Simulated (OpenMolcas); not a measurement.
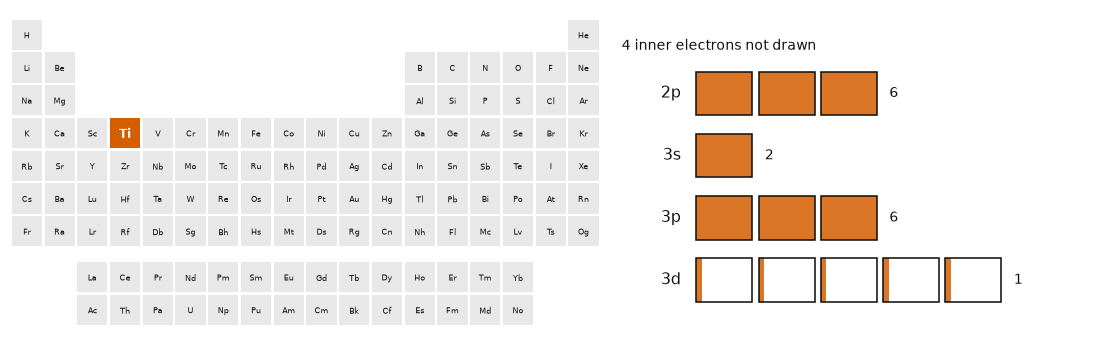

*Left, the place of titanium in the periodic table; right, the outer shells of the leading configuration of the lowest level: a box for each of the 2l + 1 orbitals, shaded by the share of the shell that is filled, with the electron count at the right.*

Multiconfigurational calculation, with input and output: Ti³⁺

Ti³⁺, among 4 point charges of −2 e at 2.12 Å, square (D4h), whose field is part of the energies. Computed at this level: state-averaged CASSCF, active space 1 electron in the shell 3d, basis ANO-RCC-VDZP, DKH2 scalar Hamiltonian, spin-orbit coupling by RASSI with atomic mean-field integrals (OpenMolcas).

Input file:
```
&GATEWAY
Coord
1

Ti 0.0 0.0 0.0
Basis=ANO-RCC-VDZP
Group=XYZ
NoMove
AngMom=0.0 0.0 0.0
AMFI
XField
2 Angstrom 0
2.120000 0.000000 0.000000 -2.000000
0.000000 2.120000 0.000000 -2.000000
&SEWARD
&RASSCF
FileOrb=start.orb
Symmetry=1
Spin=2
nActEl=1 0 0
Inactive=3 6
Ras2=5 0
CIRoot=5 5 1
SDav=5
CIMx=300
Iter=120 100
PrWF=0.3
OrbListing=Nothing
MaxOrb=0
>>> COPY $Project.JobIph JOB001
&RASSI
NrOfJobIphs=1 5
1 2 3 4 5
IphNames
JOB001
EJob
SpinOrbit
DIPRint=1.0
SOCoupling=1000.0
Subsets=2
Property=9
'ANGMOM' 1 'ANGMOM' 2 'ANGMOM' 3 'MLTPL  1' 1 'MLTPL  1' 2 'MLTPL  1' 3
'AMFI' 1 'AMFI' 2 'AMFI' 3
SOProperty=3
'ANGMOM' 1 'ANGMOM' 2 'ANGMOM' 3
```

The file start.orb holds starting orbitals from an earlier step. A driver script formed the levels outside the program, from RASSI's spin-orbit matrix and the active-space energies, averaged over the components of each term or state.

Hardware: 1 CPU thread, shared host.

Run as:
```bash
OMP_NUM_THREADS=1 MOLCAS_MEM=1689 MOLCAS_PROJECT=a pymolcas a.inp > a.log  # once for each step of the input, in one work folder
```

Log (extracts):
```
--- SEWARD ---
Basis set label: TI.ANO-RCC...5S4P2D1F.

      Electronic valence basis set:
      ------------------
      Associated Effective Charge  22.000000 au
      Associated Actual Charge     22.000000 au
      Nuclear Model: Point charge

      Shell  nPrim  nBasis  Cartesian Spherical Contaminant
         s      21       5        X
         p      15       4        X
         d      10       2                 X
         f       6       1                 X
                  Relativistic Douglas-Kroll-Hess integrals:
                    - DKH order of Hamiltonian: 2
                    - DKH order of Properties : 0
                  Atomic mean-field integrals
--- RASSCF ---
Wave function specifications:
      -----------------------------

      Number of closed shell electrons          18
      Number of electrons in active shells       1
      Max number of holes in RAS1 space          0
      Max nr of electrons in RAS3 space          0
      Number of inactive orbitals                9
      Number of active orbitals                  5
      Number of secondary orbitals              20
      Spin quantum number                      0.5
      State symmetry                             1
Orbital specifications:
      -----------------------

      Symmetry species                           1   2
                                                ag  au
      Frozen orbitals                            0   0
      Inactive orbitals                          3   6
      Active orbitals                            5   0
      RAS1 orbitals                              0   0
      RAS2 orbitals                              5   0
      RAS3 orbitals                              0   0
      Secondary orbitals                         7  13
      Deleted orbitals                           0   0
      Number of basis functions                 15  19
      Number of CSFs                             5
      Number of root(s) required                 5
      Iter CI   SX   CI       RASSCF       Energy    max ROT     max BLB   max BLB  Level Ln srch  Step   QN
          iter iter root      energy       change     param      element    value   shift minimum  type update
 Nr of preliminary CI iterations:   1
        1   1    7    0  -856.99243466    0.00E+00  -2.31E-01*   4  10 2 -2.53E-01*  0.34   0.00    SX    NO
        2   1    7    0  -857.07714078   -8.47E-02*  5.06E-02    6  12 2  6.31E-02*  0.42   0.00    SX    NO
        3   1    6    0  -857.07943917   -2.30E-03*  1.10E-02    6  12 2  7.81E-03*  0.41   0.00    SX    NO
        4   1    6    0  -857.07956434   -1.25E-04*  3.61E-03    6  12 2  2.96E-03*  0.41   0.00    SX    NO
        5   1    6    0  -857.07957273   -8.39E-06*  1.54E-03    6  12 2  6.69E-04*  0.41   1.37    QN   YES
        6   1    5    0  -857.07957347   -7.38E-07* -1.27E-04    5  11 2 -4.58E-05   0.41   1.02    QN   YES
        7   1    4    0  -857.07957347   -5.58E-09   3.87E-05    5  11 2 -1.90E-05   0.41   1.38    QN   YES
      Convergence after  7 iterations
        8   1    4    0  -857.07957347   -5.70E-10   3.87E-05    6   9 2  1.53E-06   0.41   1.38    QN   YES
      Natural orbitals and occupation numbers for root  1
      sym 1:  -0.000000   0.000000   1.000000   0.000000   0.000000
      Natural orbitals and occupation numbers for root  2
      sym 1:   0.000000   1.000000   0.000000   0.000000   0.000000
      Natural orbitals and occupation numbers for root  3
      sym 1:  -0.000000   0.000000  -0.000000   1.000000   0.000000
::    RASSCF root number  1 Total energy:   -857.11572606
::    RASSCF root number  2 Total energy:   -857.09686419
::    RASSCF root number  3 Total energy:   -857.09686419
::    RASSCF root number  4 Total energy:   -857.05552832
::    RASSCF root number  5 Total energy:   -857.03288459
--- RASSI ---
SPIN-FREE ENERGIES:
  (Shifted by EMIN (a.u.) =       -857.1157260581)

 SF State       Relative EMIN(au)   Rel lowest level(eV)    D:o, cm**(-1)      L_eff

     1             0.0000000000        0.0000000000              0.0000         1.9
     2             0.0188618646        0.5132574828           4139.7008         2.0
     3             0.0188618646        0.5132574828           4139.7008         2.0
     4             0.0601977340        1.6380637910          13211.8755         2.0
     5             0.0828414643        2.2542310833          18181.5998         2.0
     Dipole printing threshold changed to   1.00000000E+00
Eigenvalues of complex Hamiltonian:
   -----------------------------------
  (Shifted by EMIN (a.u.) =       -857.1157260581)

 SO State       Relative EMIN(au)   Rel lowest level(eV)    D:o, cm**(-1)     J-value

     1            -0.0000322691        0.0000000000              0.0000         2.0
     2            -0.0000322691        0.0000000000              0.0000         2.0
     3             0.0185630923        0.5060055612           4081.2101         1.9
     4             0.0185630923        0.5060055612           4081.2101         1.9
     5             0.0191833058        0.5228824287           4217.3312         1.9
     6             0.0191833058        0.5228824287           4217.3312         1.9
     7             0.0601810341        1.6384874496          13215.2925         1.2
     8             0.0601810341        1.6384874496          13215.2925         1.2
     9             0.0828677644        2.2558248308          18194.4543         1.2
    10             0.0828677644        2.2558248308          18194.4543         1.2
Weights of the five most important spin-orbit-free states for each spin-orbit state.

 SO State  Total energy (au)           Spin-free states, spin, and weights
 -------------------------------------------------------------------------------------------------------
    1        -0.000032       1 0.5  0.9983    3 0.5  0.0009    2 0.5  0.0009    4 0.5  0.0000    5 0.5  0.0000
    2        -0.000032       1 0.5  0.9983    2 0.5  0.0009    3 0.5  0.0009    5 0.5  0.0000    4 0.5  0.0000
    3         0.018563       2 0.5  0.4991    3 0.5  0.4991    1 0.5  0.0017    4 0.5  0.0000    5 0.5  0.0000
    4         0.018563       2 0.5  0.4991    3 0.5  0.4991    1 0.5  0.0017    4 0.5  0.0000    5 0.5  0.0000
    5         0.019183       3 0.5  0.4999    2 0.5  0.4999    4 0.5  0.0001    5 0.5  0.0001    1 0.5  0.0000
    6         0.019183       3 0.5  0.4999    2 0.5  0.4999    4 0.5  0.0001    5 0.5  0.0001    1 0.5  0.0000
    7         0.060181       4 0.5  0.9989    5 0.5  0.0010    3 0.5  0.0001    2 0.5  0.0001    1 0.5  0.0000
    8         0.060181       4 0.5  0.9989    5 0.5  0.0010    3 0.5  0.0001    2 0.5  0.0001    1 0.5  0.0000
    9         0.082868       5 0.5  0.9990    4 0.5  0.0010    2 0.5  0.0000    3 0.5  0.0000    1 0.5  0.0000
   10         0.082868       5 0.5  0.9990    4 0.5  0.0010    2 0.5  0.0000    3 0.5  0.0000    1 0.5  0.0000
 -------------------------------------------------------------------------------------------------------
```

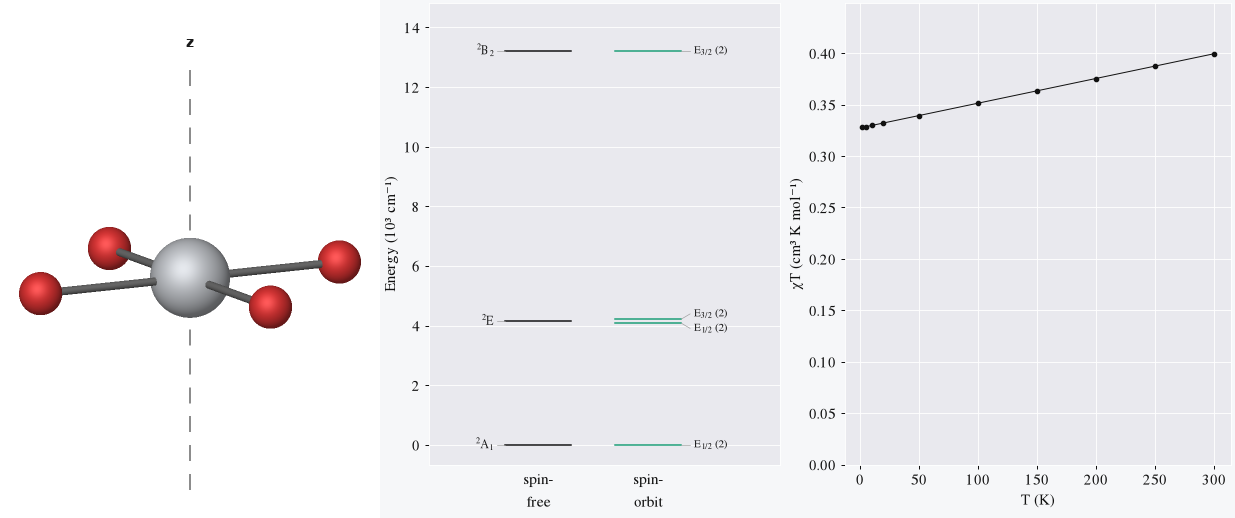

*Ti³⁺ (3d) among 4 point charges of −2 e at 2.12 Å, arranged as: square (D4h), with its levels and susceptibility. Labels give the representation in O, Td, D4 or D3 as the site allows (double group for half-integer spin) where it could be assigned and, in brackets, the degeneracy; spin-free states, where drawn, share the zero of the spin-orbit levels. Powder susceptibility by Van Vleck's formula.*

The ground level is E₁/₂, a Kramers doublet, 100 % from states of spin multiplicity 2. Its principal g values are 1.80, 1.80 and 2.00. The next level lies at 4,080 cm⁻¹ (E₁/₂). The lowest spin-free state is ²A₁, from the free-ion D term; of the same spin there follow at 4,140 cm⁻¹ (²E) and 13,200 cm⁻¹ (²B₂) above it. χT is 0.328 cm³ K mol⁻¹ at 2 K and 0.399 at 300 K, an effective moment of 1.79 μB.

Key numbers:

- outcome: converged
- energy of the lowest spin-free term: −857.11573 hartree
- energy of the lowest spin-orbit level: −857.11576 hartree
- largest spread among components of a term: 0.0 cm⁻¹
- wall time: 1.3 s

Notes:

Caveats: point charges lack covalency, field too small at true ligand charges.
